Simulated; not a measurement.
# SiC (P6_3mc): V_C (site 1), q = −2

Wanted: the geometry of V_C (site 1) at charge −2 in SiC (P6_3mc), and the states that it brings. We take a cell of 108 host atoms with 1 C taken out.

Method: plane-wave PAW DFT, r2SCAN and HSE06; relaxation and single points of a defect supercell at fixed charge in a uniform background.

### Step 1. Set-up

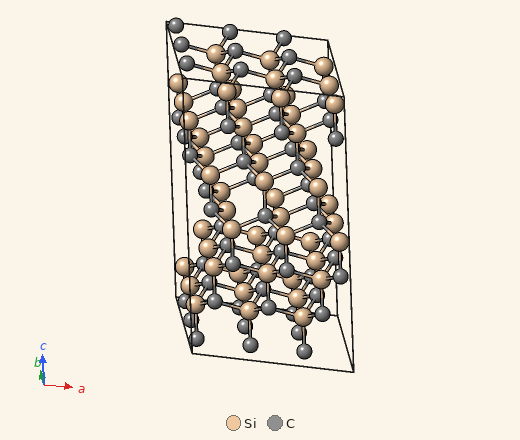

The starting structure, seen slightly off an axis (silicon light orange, carbon grey). Bonds to atoms that aren't drawn are left out. Some periodic images of atoms are drawn too.

The cell holds 107 atoms: 54 Si and 53 C. Its edges and angles: a = 9.236 Å, b = 9.236 Å, c = 15.108 Å, α = 90.0°, β = 90.0°, γ = 120.0°. It derives from SiC (space group P6_3mc). Nearest the centre at fractional (0.556, 0.444, 0.542): Si88 at 1.89 Å, Si100 at 1.89 Å, Si53 at 1.89 Å, Si51 at 1.89 Å, C47 at 3.08 Å, C94 at 3.08 Å, C106 at 3.08 Å, C11 at 3.08 Å. The cell carries charge −2.

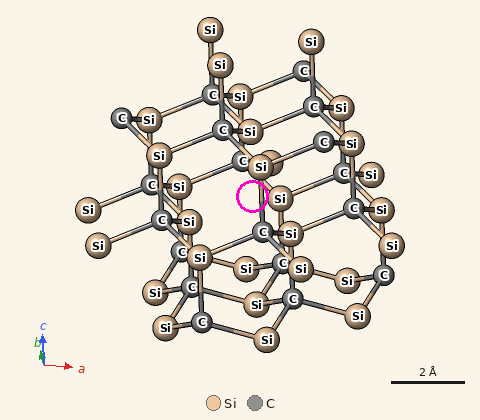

The atoms within 5 Å of the centre. A ring marks the centre wherever it is empty.

Screening for the image-charge correction: ε∞ = (7.09, 7.09, 7.35), ε0 = (10.43, 10.43, 10.95), computed on the host (DFPT, PBEsol, on the r2SCAN cell), and a cell off the functional's own equilibrium shifts the ionic part.

The cell's shortest repeat is 9.2 Å.

### Step 2. Relaxing the atoms, r2SCAN

Each atom starts 0.05 Å or so off its site in a random direction: a symmetric start keeps its symmetry, and would miss off-centre moves and Jahn–Teller distortions. Forces are taken at one point at (¼, ¼, ¼). The cell holds 2 electrons more than the neutral one, with a uniform background that keeps it neutral on the whole.

File qm2.relax/input.yaml:

```yaml
crystal:
  lattice:
    - [3.07866498, 0.0, 0.0]
    - [-1.53933249, 2.66620208, 0.0]
    - [0.0, 0.0, 15.1078644]
  atoms:
    - { symbol: Si, position: [0.333333, 0.666667, 0.832985] }
    - { symbol: Si, position: [0.666667, 0.333333, 0.332985] }
    - { symbol: Si, position: [0.666667, 0.333333, 0.666501] }
    - { symbol: Si, position: [0.333333, 0.666667, 0.166501] }
    - { symbol: Si, position: [0.0, 0.0, 0.499722] }
    - { symbol: Si, position: [0.0, 0.0, 0.999722] }
    - { symbol: C, position: [0.0, 0.0, 0.874367] }
    - { symbol: C, position: [0.0, 0.0, 0.374367] }
    - { symbol: C, position: [0.333333, 0.666667, 0.707997] }
    - { symbol: C, position: [0.666667, 0.333333, 0.207997] }
    - { symbol: C, position: [0.666667, 0.333333, 0.541528] }
    - { symbol: C, position: [0.333333, 0.666667, 0.041528] }
  supercell: [3, 3, 1]
  defects: [{ vacancy: 58 }]
total_charge: -2
basis:
  ecutwfc: 500
  xc_grid: 2
hamiltonian:
  xc: r2scan
  pseudopotentials: { kind: paw, paw: { folder: soft_1 } }
kpoints:
  mp_grid: { grid: [1, 1, 1], shift: [0.25, 0.25, 0.25] }
scf:
  occupations: { method: fixed }
  max_iter: 80
output:
  forces: true
  charged_corrections:
    epsilon: [7.09, 7.09, 7.35]
    static_epsilon: [10.43, 10.43, 10.95]
    defect_position: [0.555556, 0.444444, 0.541529]
relax:
  f_tol: 0.02
  max_steps: 60
  random_displacement: { amplitude: 0.05, seed: 7300 }
checkpoint:
  write: "../qm2.relax.run"
  compress: false
  write_wavefunctions: true
  write_every: 100000
```

Run with:

```console
dft run input.yaml --threads 8 --pin off --max-ram 18841MiB --backend cpu --events-out ev --progress --plain --runs-dir out
```

Numbers of over 12 decimals in the logs are rounded to 6 here.

The log of the run:

```text
[... repeated set-up lines and file paths are left out, and long positions are rounded to six places ...]
Engine: dft, aarch64-unknown-linux-gnu
Pseudopotentials: kind: paw
Pseudopotential: Si, paw, valence charge 4, recommended cutoff 500 eV (meta_gga), soft_1/Si.paw
Pseudopotential: C, paw, valence charge 4, recommended cutoff 500 eV (meta_gga), soft_1/C.paw
Functional definition: r2SCAN
  parameter k0 = 0.174
  parameter k1 = 0.065
  parameter a1 = 4.9479
  exchange = r2scan_x(k0 = k0, k1 = k1, a1 = a1)
  correlation = r2scan_c
Crystal: 107 atoms, lattice volume = 1116.095 Å³
Basis set: ecut = 500 eV, 28399 PW (Γ), exchange–correlation on 144×144×240 points (8 copies of the dense FFT grid, shifted against one another)
Bands: 322, of which v1, the nominal top of the filled ones, is band 215 counted from 1 (214 counted from 0)
Symmetry: 1 space group operations
k-points: 1
Non-local potential: Si, projectors of the file, l = 0: 2, l = 1: 2, l = 2: 1
Non-local potential: C, projectors of the file, l = 0: 2, l = 1: 2, l = 2: 1
PAW form: soft (Blöchl's): semilocal exchange-correlation on the pseudo side does not see the compensation charge
PAW frozen core: Si, regenerated for the run's functional (the file was generated under x = pbe(κ = 0.804, μ = 0.219515), c = pbe(β = 0.066725))
PAW frozen core: C, regenerated for the run's functional (the file was generated under x = pbe(κ = 0.804, μ = 0.219515), c = pbe(β = 0.066725))
PAW one-centre angular grid: Si, 302 points (default); XC on 160 Gauss nodes
PAW one-centre angular grid: C, 302 points (default); XC on 219 of its mesh's 2255 points in the sphere
Initial density: superposition of atomic densities (chi_scale 0.1, normalization cell, long waves kept (reshape's long-wave potential 0.15 eV rms))
Initial wavefunctions: pseudopotential atomic-orbital guess
Functional: x = r2scan, c = r2scan; τ floored in thin density (d = 2e-4 eV/Å³)
SCF iter   1: F=—  HF=-47906.040320 eV  |F-HF|=—  |Δ(HF+E_count)|=         —  Δρ=1.29e-1  dr2=2.30e2  dr2_τ=2.68e1  ethr=3.10e-3  ⟨swp⟩=5.0  Hψ=1105  notcnv=0  defer=104
preconditioner: auto → Resta (q_TF=auto, 2.327 Å⁻¹)  ε∞=3.9  [insulator: Δε(μ)=0.169 eV  Ē_g=13.567 eV  n_scr=244 (ndim 8)  ℏωp=23.0 eV  f_vac=0.000  ε∞_Penn≈3.9]
SCF iter   2: F=—  HF=-47850.159777 eV  |F-HF|=—  |Δ(HF+E_count)|=    5.59e1  Δρ=4.77e-2  dr2=2.40e1  dr2_τ=2.60e0  ethr=3.10e-3  ⟨swp⟩=4.0  Hψ=754  notcnv=0  defer=101
SCF iter   3: F=—  HF=-47851.904122 eV  |F-HF|=—  |Δ(HF+E_count)|=    1.74e0  Δρ=2.00e-2  dr2=6.23e0  dr2_τ=1.02e-1  ethr=3.10e-3  ⟨swp⟩=3.0  Hψ=428  notcnv=0  defer=104
SCF iter   4: F=—  HF=-47852.607838 eV  |F-HF|=—  |Δ(HF+E_count)|=   7.04e-1  Δρ=1.07e-2  dr2=1.12e1  dr2_τ=5.82e-2  ethr=1.45e-3  ⟨swp⟩=3.0  Hψ=343  notcnv=0  defer=104
SCF iter   5: F=—  HF=-47852.372800 eV  |F-HF|=—  |Δ(HF+E_count)|=   2.35e-1  Δρ=7.23e-3  dr2=2.21e0  dr2_τ=1.39e-2  ethr=1.45e-3  ⟨swp⟩=3.0  Hψ=339  notcnv=0  defer=104
SCF iter   6: F=—  HF=-47852.172956 eV  |F-HF|=—  |Δ(HF+E_count)|=   2.00e-1  Δρ=4.69e-3  dr2=9.35e-1  dr2_τ=1.97e-3  ethr=5.13e-4  ⟨swp⟩=2.0  Hψ=224  notcnv=0  defer=104
SCF iter   7: F=—  HF=-47852.070840 eV  |F-HF|=—  |Δ(HF+E_count)|=   1.02e-1  Δρ=2.05e-3  dr2=2.31e-1  dr2_τ=1.70e-3  ethr=2.18e-4  ⟨swp⟩=3.0  Hψ=267  notcnv=0  defer=105
SCF iter   8: F=—  HF=-47852.064456 eV  |F-HF|=—  |Δ(HF+E_count)|=   6.38e-3  Δρ=6.26e-4  dr2=7.87e-3  dr2_τ=1.53e-4  ethr=5.36e-5  ⟨swp⟩=2.0  Hψ=332  notcnv=0  defer=105
SCF iter   9: F=—  HF=-47852.064361 eV  |F-HF|=—  |Δ(HF+E_count)|=   9.43e-5  Δρ=2.53e-4  dr2=1.67e-3  dr2_τ=3.63e-5  ethr=1.83e-6  ⟨swp⟩=2.0  Hψ=351  notcnv=0  defer=105
SCF iter  10: F=—  HF=-47852.064346 eV  |F-HF|=—  |Δ(HF+E_count)|=   1.57e-5  Δρ=7.88e-5  dr2=2.07e-4  dr2_τ=4.09e-6  ethr=3.88e-7  ⟨swp⟩=3.0  Hψ=403  notcnv=0  defer=105
SCF iter  11: F=—  HF=-47852.064363 eV  |F-HF|=—  |Δ(HF+E_count)|=   1.75e-5  Δρ=4.18e-5  dr2=5.08e-5  dr2_τ=5.91e-7  ethr=4.81e-8  ⟨swp⟩=3.0  Hψ=421  notcnv=0  defer=105
SCF iter  12: F=-47852.064355 eV  HF=-47852.064362 eV  |F-HF|=6.59e-6  |Δ(HF+E_count)|=   1.29e-6  Δρ=1.24e-5  dr2=8.24e-6  dr2_τ=7.19e-8  ethr=2.33e-9  ⟨swp⟩=3.0  Hψ=930  notcnv=0
SCF 1 converged in 12 iterations: F = -47852.064355 eV  dr2 = 8.24e-6
  greatest PAW one-centre occupation: 0.673 electrons in one spin orbital (limit 2), on the C atom at site 69 (counted from 0), in its partial waves of l = 0
relax step   1: F+E_penalty+E_count = -47852.06435517 eV  Δ(F+E_penalty+E_count) = +0.000e0 eV  max|allowed force component| = 2.116e0 eV/Å  Δτ_max = 0.0000 Å  (12 SCF iters, dr2 threshold 1.00e-5 eV, accepted)
[... the SCF cycles and remarks between the steps are left out from here to the last step ...]
relax step   2: F+E_penalty+E_count = -47855.36478636 eV  Δ(F+E_penalty+E_count) = -3.300e0 eV  max|allowed force component| = 1.608e0 eV/Å  Δτ_max = 0.1848 Å  (6 SCF iters, dr2 threshold 1.00e-4 eV, accepted)
relax step   3: F+E_penalty+E_count = -47856.54543235 eV  Δ(F+E_penalty+E_count) = -1.181e0 eV  max|allowed force component| = 6.805e-1 eV/Å  Δτ_max = 0.1975 Å  (6 SCF iters, dr2 threshold 1.00e-4 eV, accepted)
relax step   4: F+E_penalty+E_count = -47856.68783709 eV  Δ(F+E_penalty+E_count) = -1.424e-1 eV  max|allowed force component| = 4.937e-1 eV/Å  Δτ_max = 0.0381 Å  (5 SCF iters, dr2 threshold 8.30e-5 eV, accepted)
relax step   5: F+E_penalty+E_count = -47856.77119496 eV  Δ(F+E_penalty+E_count) = -8.336e-2 eV  max|allowed force component| = 5.644e-1 eV/Å  Δτ_max = 0.0736 Å  (5 SCF iters, dr2 threshold 4.37e-5 eV, accepted)
relax step   6: F+E_penalty+E_count = -47856.91743993 eV  Δ(F+E_penalty+E_count) = -1.462e-1 eV  max|allowed force component| = 4.293e-1 eV/Å  Δτ_max = 0.1952 Å  (6 SCF iters, dr2 threshold 1.00e-4 eV, accepted)
relax step   7: F+E_penalty+E_count = -47856.97625883 eV  Δ(F+E_penalty+E_count) = -5.882e-2 eV  max|allowed force component| = 3.722e-1 eV/Å  Δτ_max = 0.0379 Å  (4 SCF iters, dr2 threshold 1.00e-4 eV, accepted)
relax step   8: F+E_penalty+E_count = -47857.00171410 eV  Δ(F+E_penalty+E_count) = -2.546e-2 eV  max|allowed force component| = 9.654e-2 eV/Å  Δτ_max = 0.0451 Å  (4 SCF iters, dr2 threshold 8.02e-5 eV, accepted)
relax step   9: F+E_penalty+E_count = -47857.00356293 eV  Δ(F+E_penalty+E_count) = -1.849e-3 eV  max|allowed force component| = 5.574e-2 eV/Å  Δτ_max = 0.0127 Å  (5 SCF iters, dr2 threshold 6.27e-7 eV, accepted)
SCF iter   1: F=—  HF=-47857.005315 eV  |F-HF|=—  |Δ(HF+E_count)|=         —  Δρ=3.16e-4  dr2=1.37e-3  dr2_τ=1.33e-3  ethr=2.98e-6  ⟨swp⟩=5.0  Hψ=610  notcnv=0  defer=105
SCF iter   2: F=—  HF=-47857.005171 eV  |F-HF|=—  |Δ(HF+E_count)|=   1.44e-4  Δρ=1.74e-4  dr2=3.49e-4  dr2_τ=2.39e-6  ethr=3.19e-7  ⟨swp⟩=2.0  Hψ=443  notcnv=0  defer=105
SCF iter   3: F=—  HF=-47857.005081 eV  |F-HF|=—  |Δ(HF+E_count)|=   8.94e-5  Δρ=2.79e-5  dr2=6.24e-6  dr2_τ=1.11e-6  ethr=8.12e-8  ⟨swp⟩=2.0  Hψ=404  notcnv=0  defer=105
SCF iter   4: F=—  HF=-47857.004652 eV  |F-HF|=—  |Δ(HF+E_count)|=   4.29e-4  Δρ=9.82e-6  dr2=6.69e-7  dr2_τ=4.70e-8  ethr=1.45e-9  ⟨swp⟩=2.0  Hψ=428  notcnv=0  defer=101
SCF iter   5: F=-47857.004653 eV  HF=-47857.004653 eV  |F-HF|=4.05e-8  |Δ(HF+E_count)|=   3.87e-7  Δρ=2.44e-6  dr2=8.77e-8  dr2_τ=8.80e-9  ethr=2.33e-11  ⟨swp⟩=5.0  Hψ=1080  notcnv=0
SCF 10 converged in 5 iterations: F = -47857.004653 eV  dr2 = 8.77e-8
relax step  10: F+E_penalty+E_count = -47857.00465278 eV  Δ(F+E_penalty+E_count) = -1.090e-3 eV  max|allowed force component| = 8.678e-3 eV/Å  Δτ_max = 0.0064 Å  (5 SCF iters, accepted)
NSCF: frozen V_eff on 1 k-points
the band table was solved once a step of the walk had ended and its energy, with any forces and stress, was formed, with the checks that follow a solve (1735 applications of the Hamiltonian). They found nothing against the state; [...]
iter 1 solved again at ethr=2.04e-11 eV; its pass at ethr=3.10e-3 eV (dr2=8.77e-8 eV) is discarded
SCF iter   1: F=—  HF=-47857.004653 eV  |F-HF|=—  |Δ(HF+E_count)|=         —  Δρ=2.44e-6  dr2=8.77e-8  dr2_τ=8.80e-9  ethr=2.04e-11  ⟨swp⟩=1.0  Hψ=896  notcnv=0
SCF iter   2: F=-47857.004653 eV  HF=-47857.004653 eV  |F-HF|=5.99e-9  |Δ(HF+E_count)|=   5.38e-9  Δρ=1.08e-6  dr2=1.06e-8  dr2_τ=9.26e-10  ethr=2.04e-11  ⟨swp⟩=4.0  Hψ=863  notcnv=0
SCF 11 converged in 2 iterations: F = -47857.004653 eV  dr2 = 1.06e-8
NSCF: frozen V_eff on 1 k-points
the band table was solved once a step of the walk had ended and its energy, with any forces and stress, was formed, with the checks that follow a solve (1044 applications of the Hamiltonian). They found nothing against the state; [...]
SCF converged after 2 iterations
Free energy (F): -47857.004653 eV
Harris-Foulkes:  -47857.004653 eV  (|F-HF|=5.99e-9)
Internal energy: -47857.004653 eV  (E = F + TS)
E sigma→0 (E₀):  -47857.004653 eV
Fermi energy:    10.789182 eV
--- Per-component energies (eV) ---
  E_band       = 1350.946882
  E_kinetic    = 7141.984604
  E_local      = -5124.976362  (includes V_loc(G=0)·N_el)
  E_nonlocal   = 2363.240760
  E_hartree    = 1747.885944
  E_xc         = -5447.712111
  E_vxc        = -6322.016546  (∫ρ·V_xc dr)
  E_paw        = -33373.279688  (= ΣΔE_a)
  E_vpaw       = -497.291587  (= ΣTr[D̂ρ^β])
  E_aug_tail   = 0.000807  (compensation charges beyond the density's cutoff)
  E_vtau       = 294.233307  (kinetic-family band-sum trace: ∫τ·v_τ [+ j·A + Jᵃ·Aᵃ] dr)
  E_ewald      = -15158.708203
  E_core_change = -5.440403  (= ΣΔE_core)
  E_smearing   = -0.000000  (= −TS)
  E_closure    = 0.000000  (closes the sum)
  E_deformation_potential = -35.943400  (in the stress; not in F)
  Σ components = -47857.004653   (vs F -47857.004653, Δ=0.00e0)
--- Forces (eV/Å), atoms counted from 1 ---
  atom   1  Si     0.00065621     0.00012932    -0.00003252
  atom   2  Si     0.00123845     0.00033630    -0.00129844
  [... 8 atoms left out ...]
  atom  11  C      0.00035327     0.00287737    -0.00023605
  [... 11 atoms left out ...]
  atom  23  C     -0.00229740     0.00044298    -0.00101591
  [... 23 atoms left out ...]
  atom  47  C     -0.00130993    -0.00340158     0.00122652
  [... 3 atoms left out ...]
  atom  51  Si    -0.00050182    -0.00245650    -0.00489171
  [... 1 atom left out ...]
  atom  53  Si     0.00703483     0.00174198     0.00184555
  [... 16 atoms left out ...]
  atom  70  C      0.00092394     0.00157317    -0.00228882
  [... 17 atoms left out ...]
  atom  88  Si    -0.00286243     0.00261861     0.00241462
  [... 5 atoms left out ...]
  atom  94  C     -0.00356951    -0.00141199    -0.00321406
  [... 5 atoms left out ...]
  atom 100  Si     0.00302656    -0.00866188    -0.00166408
  [... 5 atoms left out ...]
  atom 106  C     -0.00268378     0.00076688     0.00133618
  [... 1 atom left out ...]
  max |Σ_I F_I| component: 5.14e-2 eV/Å
--- Charged-cell corrections in eV (Makov–Payne, q = -2.000 e, ε = [10.430, 10.430, 10.950]) ---
  F (periodic)     = -47857.004653  (uncorrected; the corrections below are reported, never added to it)
  E_corr1          = +0.666091  (monopole, q²α_M/2ε̄L, of the cell on which ε is isotropic)
  F Makov-Payne    = -47856.338562  (F + E_corr1; no measured alignment; for a localised charge, not one spread in a band: unchecked)
  no potential alignment in this run, which stands beside a crystal: run the host's input off dft write-host-input, and read the two finished runs by dft place-levels (neither reads a slab, a wire or a sheet, whose cell leaves a vacuum)
--- Band table (eV) ---
  k-point 0: bands = ["-6.6141", "-6.1922", "-6.1286", "-6.1134", [... 314 left out ...] "17.9830", "18.0186", "18.0418", "18.0630"]
--- Relaxed structure (10 steps of the walk, 10 accepted, 0 SCFs on fresh bases) ---
  F+E_penalty+E_count = -47857.00465278 eV   max|allowed force component| = 8.678e-3 eV/Å
  atoms:
    - { symbol: Si, position: [0.112490, 0.219941, 0.832163] }
    - { symbol: Si, position: [0.219308, 0.111635, 0.332654] }
    [... 8 atoms left out ...]
    - { symbol: C, position: [0.216274, 0.105212, 0.541597] }
    [... 11 atoms left out ...]
    - { symbol: C, position: [0.225384, 0.441395, 0.540115] }
    [... 23 atoms left out ...]
    - { symbol: C, position: [0.551322, 0.114557, 0.543203] }
    [... 3 atoms left out ...]
    - { symbol: Si, position: [0.565893, 0.432982, 0.663547] }
    [... 1 atom left out ...]
    - { symbol: Si, position: [0.341582, 0.325693, 0.496197] }
    [... 16 atoms left out ...]
    - { symbol: C, position: [0.557790, 0.773874, 0.540140] }
    [... 17 atoms left out ...]
    - { symbol: Si, position: [0.627314, 0.371795, 0.514904] }
    [... 5 atoms left out ...]
    - { symbol: C, position: [0.884839, 0.448006, 0.543188] }
    [... 5 atoms left out ...]
    - { symbol: Si, position: [0.673575, 0.657787, 0.496080] }
    [... 5 atoms left out ...]
    - { symbol: C, position: [0.894005, 0.782937, 0.541554] }
    [... 1 atom left out ...]
```

Elapsed: 2.1 min, on 8 threads of Arm Neoverse V2, shared host; peak memory 3 GiB; 16 min of CPU time.

Step by step:

```
step  energy less that of the first step (eV)  largest force component (eV/Å)
   1                                   0.0000                          2.1157
   2                                  -3.3004                          1.6075
   3                                  -4.4811                          0.6805
   4                                  -4.6235                          0.4937
   5                                  -4.7068                          0.5644
   6                                  -4.8531                          0.4293
   7                                  -4.9119                          0.3722
   8                                  -4.9374                          0.0965
   9                                  -4.9392                          0.0557
  10                                  -4.9403                          0.0087
```

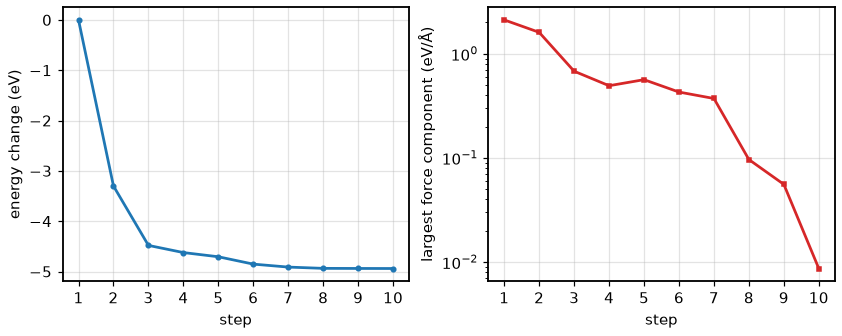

Energy and largest force along the relaxation.

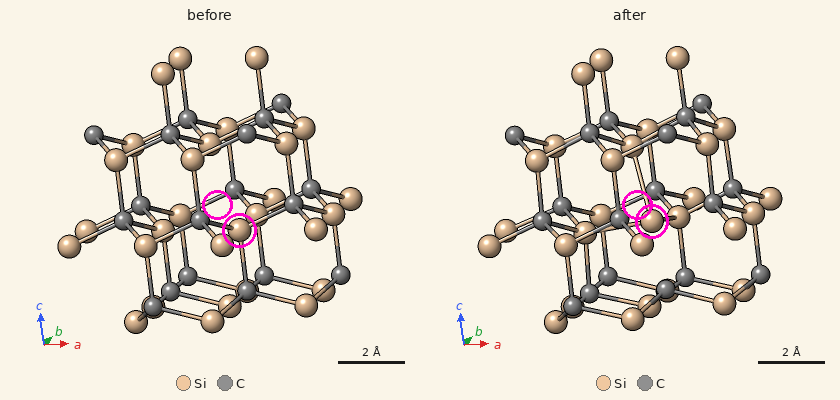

Before and after: the atoms that start within 5 Å of the centre. Si88, which moves most, is ringed if it is among them. A ring with no atom in it marks the empty centre.

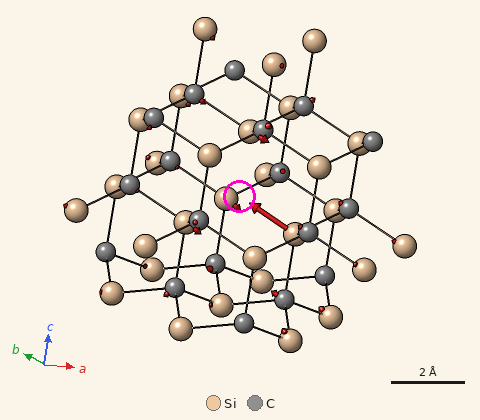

Displacements in the relaxation from the typed sites near the centre, exaggerated, the mean shift taken out; the longest in the cell stands for 0.66 Å. A ring marks the centre wherever it is empty.

The atoms that moved most (Å, from the sites as typed, ahead of the random displacement, the mean shift of all atoms taken out):

```
 atom      dx      dy      dz  length
 Si88  -0.541   0.312   0.227   0.664
 Si51   0.149  -0.087  -0.047   0.179
 Si53   0.112  -0.057  -0.056   0.137
Si100   0.105  -0.067  -0.057   0.137
  C91  -0.093   0.055   0.035   0.114
  C57   0.078  -0.047  -0.047   0.102
 Si38  -0.046   0.064   0.052   0.094
 Si85  -0.077   0.009   0.052   0.094
```

The largest force component ends at 0.0087 eV/Å, within the tolerance of 0.02 eV/Å. The energy fell by 4.94 eV, counted from the randomly displaced start.

The atoms nearest to the centre after the run:

```
 atom  distance (Å)
 Si88         1.223
Si100         1.842
 Si53         1.847
 Si51         1.852
  C57         2.990
  C91         2.997
  C94         3.025
  C47         3.028
  C70         3.032
  C23         3.036
```

Among the atoms that came to bonding distance: Si51–Si88 2.45 Å (from 3.08); Si53–Si88 2.47 Å (from 3.08); Si100–Si88 2.47 Å (from 3.08).

[end of part 1 of 2]

[Logs are printed without paths, hosts, clocks, repeated set-up lines and the standing remarks that a program may print on its own settings, such as how far it seeks lower states.]

[Hosts, paths, dates, database ids (printed as entryN), source tags and the programs' standing remarks are cut or masked in the printed files.]

[A defect's name tells the site on which it was built; relaxed atoms can leave that site.]

[For some hosts the program warned that the k-mesh of the response run may be too coarse for force constants and the static dielectric constant; such warnings are not shown here.]
